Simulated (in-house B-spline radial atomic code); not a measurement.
# Pb²⁰⁺: ionisation energy by several methods

Aim: the ionisation energy of Pb²⁰⁺ by several methods, each as the difference of two self-consistent energies (Pb²⁰⁺ and the next ion, [Kr] 4d10 4f13 5s2).

Program: in-house B-spline radial atomic code version 1. Level of theory: non-relativistic, several functionals, spin-polarised, exact exchange averaged over the configuration; spherical all-electron atom at the radial basis limit. These are calculated values, not measurements, unless marked.

### 1 The system

```
element       : lead (Z = 82)
charge        : +20
electrons     : 62
configuration : [Kr] 4d10 4f14 5s2
nucleus       : point
```

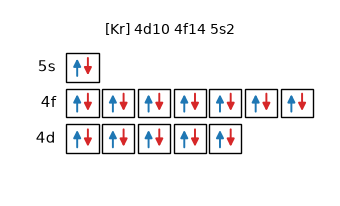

Occupation of the outer shells (arrows by Hund's rule).

Where spins are not typed, each open shell is filled with up spins first.

### 2 HSE06

Settings of the run:

```ini
Z = 82
electrons = 62.0
configuration = [Kr] 4d10 4f14 5s2
hamiltonian = nr
method = hse06
spin_polarised = True
exact_exchange = averaged over the configuration
```

Launch:

```
> python run_scf.py task.json out
```

The settings of every run stand in task.json; they run in order.

Results of the run (chosen fields of its result record, rounded):

```text
{
  "status": "converged",
  "scf [iteration, energy, orbital gradient]": [
    [1, -19197.1133764, 4.4],
    [2, -19314.467137, 2.92],
    [3, -19375.3004039, 0.693],
    [4, -19379.5456646, 0.157],
    [5, -19379.6591769, 0.0878],
    [6, -19379.7324086, 0.00753],
    [7, -19379.7327177, 0.000213],
    [8, -19379.7327179, 1.2e-05],
    [9, -19379.7327179, 3.34e-07]
  ],
  "energy [hartree]": {"total": -19379.7327179, "kinetic": 19376.0154146, "nuclear": -45034.4274936, "coulomb": 6624.31953409, "exact_exchange": -84.7654322064, "xc": -260.874740743},
  "orbitals [hartree, bohr; up spins, the down spins are equal]": [
    ["name", "occ", "eps", "<r>", "<r^2>", "<1/r>", "r_max", "density_at_nucleus", "spin_orbit_zeta"],
    ["1s up", 1.0, -2926.1036, 0.018456, 0.00045513, 81.451, 0.012251, 173220.0, "-"],
    ["2s up", 1.0, -508.70157, 0.077588, 0.0070531, 19.216, 0.066488, 19251.0, "-"],
    ["2p up", 3.0, -490.36629, 0.065547, 0.0051997, 19.245, 0.051559, "-", 41.696],
    ["3s up", 1.0, -134.60118, 0.19495, 0.043285, 7.4854, 0.18105, 4354.6, "-"],
    ["3p up", 3.0, -125.87455, 0.18555, 0.039777, 7.4384, 0.17016, "-", 9.1652],
    ["3d up", 5.0, -109.68212, 0.16172, 0.0305, 7.3718, 0.13344, "-", 1.4888],
    ["4s up", 1.0, -42.859809, 0.42334, 0.20146, 3.3191, 0.4007, 1111.7, "-"],
    ["4p up", 3.0, -38.991794, 0.42562, 0.20505, 3.2348, 0.39913, "-", 2.2337],
    ["4d up", 5.0, -31.883681, 0.42761, 0.20993, 3.0702, 0.38955, "-", 0.32399],
    ["4f up", 7.0, -22.222016, 0.42699, 0.21379, 2.794, 0.34137, "-", 0.059029],
    ["5s up", 1.0, -18.953453, 0.84371, 0.7901, 1.6047, 0.82158, 308.79, "-"]
  ],
  "sum_r [bohr^k]": {"-1": 549.2003, "1": 19.04761, "2": 8.982329},
  "density_at_nucleus [bohr^-3]": 396491.0,
  "spin_density_at_nucleus [bohr^-3]": 0.0,
  "mass_velocity [hartree]": -3851.667,
  "darwin [hartree]": 2719.554,
  "radius_at_0.001 [bohr]": 1.702,
  "radius_enclosing_fraction [bohr]": {"0.5": 0.2679, "0.9": 0.5982, "0.99": 1.01},
  "slater [hartree]": {
    "F0(4f up,4f up)": 2.126,
    "F2(4f up,4f up)": 1.0887,
    "F4(4f up,4f up)": 0.70092,
    "F6(4f up,4f up)": 0.50971,
    "F0(4f up,4f down)": 2.126,
    "F2(4f up,4f down)": 1.0887,
    "F4(4f up,4f down)": 0.70092,
    "F6(4f up,4f down)": 0.50971,
    "F0(4f up,5s up)": 1.2899,
    "G3(4f up,5s up)": 0.13188,
    "F0(4f up,5s down)": 1.2899,
    "F0(4f down,4f down)": 2.126,
    "F2(4f down,4f down)": 1.0887,
    "F4(4f down,4f down)": 0.70092,
    "F6(4f down,4f down)": 0.50971,
    "F0(4f down,5s up)": 1.2899,
    "F0(4f down,5s down)": 1.2899,
    "G3(4f down,5s down)": 0.13188,
    "F0(5s up,5s up)": 1.0621,
    "F0(5s up,5s down)": 1.0621,
    "F0(5s down,5s down)": 1.0621
  },
  "ionisation_energy [hartree]": 22.8372328
}
```

Run time: 0.79 s. Hardware: 1 thread, shared host.

The run also solves the next ion with the same method; the record keeps the difference, ionisation_energy. radius_at_0.001 is where the density falls to 0.001 electrons per bohr³.

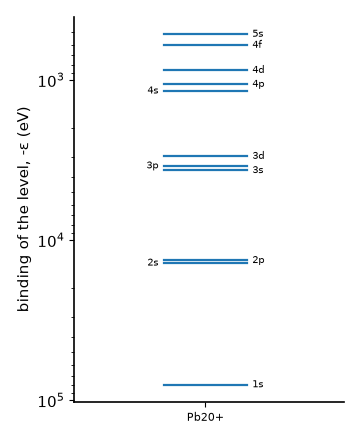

Orbital energies of this run on a logarithmic scale (up spins).

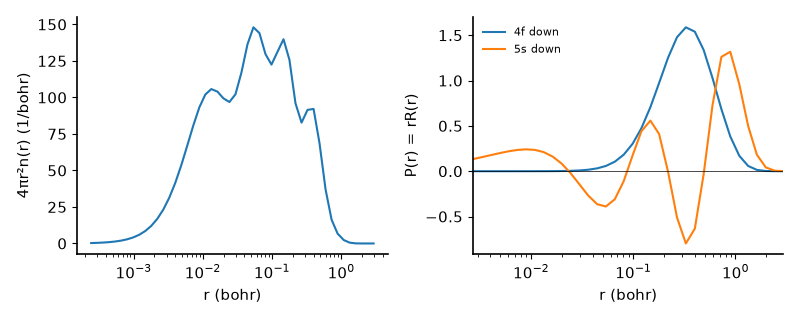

Radial density (left) and the radial functions of 4f down, 5s down (right).

Clear maxima of the radial density (full grid of the record): 0.013, 0.054, 0.15, 0.40 bohr.

X-ray form factor of the spherical density:

```
sinθ/λ (1/Å)  f (electrons)
           0         62.000
         0.1         61.344
         0.2         59.453
         0.3         56.533
         0.4         52.872
         0.6         44.544
         0.8         36.458
           1         29.646
         1.4         20.576
         1.8         16.025
         2.5         11.937
           4          6.215
           6          3.874
```

### 3 M06-2X

Settings: those of step 2 with these lines changed.

```diff
@@ -4,3 +4,3 @@
 hamiltonian = nr
-method = hse06
+method = m062x
 spin_polarised = True
```

From the record:

```text
{
  "status": "converged",
  "scf [iteration, energy, orbital gradient]": [
    [1, -19382.1996895, 0.332],
    [2, -19382.2247018, 0.0109],
    [3, -19382.2255124, 0.00231],
    [4, -19382.2255335, 0.000777],
    [5, -19382.2255346, 0.000153],
    [6, -19382.2255348, 7.13e-05],
    [7, -19382.2255349, 2.63e-06],
    [8, -19382.2255349, 1.65e-07]
  ],
  "energy [hartree]": {"total": -19382.2255349, "kinetic": 19378.1939087, "nuclear": -45039.3096986, "coulomb": 6627.11142543, "exact_exchange": -185.193575418, "xc": -163.027594958},
  "orbitals [hartree, bohr; up spins, the down spins are equal]": [
    ["name", "occ", "eps", "<r>"],
    ["1s up", 1.0, -2931.2907, 0.018464],
    ["2s up", 1.0, -510.58401, 0.07763],
    ["2p up", 3.0, -492.50149, 0.065539],
    ["3s up", 1.0, -135.51015, 0.19526],
    ["3p up", 3.0, -126.82693, 0.1857],
    ["3d up", 5.0, -110.5586, 0.16175],
    ["4s up", 1.0, -43.230596, 0.4239],
    ["4p up", 3.0, -39.388535, 0.42585],
    ["4d up", 5.0, -32.280851, 0.42711],
    ["4f up", 7.0, -22.540282, 0.42597],
    ["5s up", 1.0, -19.012563, 0.84832]
  ],
  "sum_r [bohr^k]": {"-1": 549.2599, "1": 19.04186, "2": 8.983134},
  "ionisation_energy [hartree]": 22.8463084
}
```

It took 0.38 s on 1 thread, shared host.

Meta-GGA runs start from a PBE run whose iterations are not counted.

### 4 TPSSh

Settings: those of step 3 with these lines changed.

```diff
@@ -4,3 +4,3 @@
 hamiltonian = nr
-method = m062x
+method = tpssh
 spin_polarised = True
```

From the record:

```text
{
  "status": "converged",
  "scf [iteration, energy, orbital gradient]": [
    [1, -19379.6761766, 0.128],
    [2, -19379.6800689, 0.00276],
    [3, -19379.6800902, 0.001],
    [4, -19379.6800914, 0.00043],
    [5, -19379.6800916, 5.24e-05],
    [6, -19379.6800917, 6.65e-06],
    [7, -19379.6800917, 3.27e-06],
    [8, -19379.6800917, 1.98e-08]
  ],
  "energy [hartree]": {"total": -19379.6800917, "kinetic": 19375.9612573, "nuclear": -45033.6294959, "coulomb": 6623.55050217, "exact_exchange": -34.2878472499, "xc": -311.274507961},
  "orbitals [hartree, bohr; up spins, the down spins are equal]": [
    ["name", "occ", "eps", "<r>"],
    ["1s up", 1.0, -2924.3277, 0.018453],
    ["2s up", 1.0, -507.50586, 0.077579],
    ["2p up", 3.0, -489.21066, 0.06554],
    ["3s up", 1.0, -134.00666, 0.19493],
    ["3p up", 3.0, -125.31331, 0.18554],
    ["3d up", 5.0, -109.18447, 0.16171],
    ["4s up", 1.0, -42.588018, 0.42358],
    ["4p up", 3.0, -38.740578, 0.42578],
    ["4d up", 5.0, -31.666637, 0.42782],
    ["4f up", 7.0, -22.070483, 0.42715],
    ["5s up", 1.0, -18.897326, 0.8424]
  ],
  "sum_r [bohr^k]": {"-1": 549.1906, "1": 19.05035, "2": 8.984418},
  "ionisation_energy [hartree]": 22.8236641
}
```

Wall time 0.4 s (1 thread, shared host).

### 5 The ladder

| method | rung | total energy (hartree) | ΔSCF (eV) | −ε highest (eV) | ΔSCF less tabulated (eV) |
| --- | --- | --- | --- | --- | --- |
| M06-2X | global hybrid | -19382.2255 | 621.68 | 517.36 (5s up) | +51.68 |
| TPSSh | global hybrid | -19379.6801 | 621.06 | 514.22 (5s up) | +51.06 |
| HSE06 | range-separated hybrid | -19379.7327 | 621.43 | 515.75 (5s up) | +51.43 |

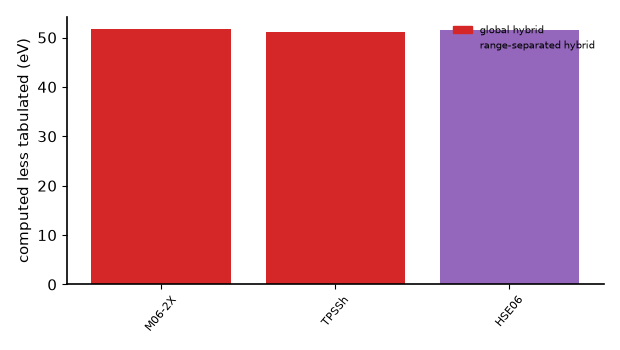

Error of each method against the tabulated value; one colour a rung.

What this shows: The tabulated ionisation energy is 570 ± 30 eV (tabulated theoretical; NIST Atomic Spectra Database). TPSSh comes nearest (+51.06 eV) and M06-2X is farthest (+51.68 eV, 9.1 %). All methods miss on the same side by much the same amount, which points to something that they share. These runs lack relativity altogether, which can outweigh the gaps between the methods, so the nearest may be so by luck. These runs leave out relativity, which matters at this nuclear charge. Open shells are averaged (over orientations, and over spins where the run is restricted), while tables refer to the lowest levels. ΔSCF removes a 4f electron, which is never the highest level here, so the two columns refer to different electrons.

What each method cost (CPU seconds, one thread, shared host; runs marked * also made radial tables):

| method | CPU time | miss (eV) |
| --- | --- | --- |
| M06-2X* | 0.38 s | +51.68 |
| TPSSh | 0.4 s | +51.06 |
| HSE06* | 0.79 s | +51.43 |
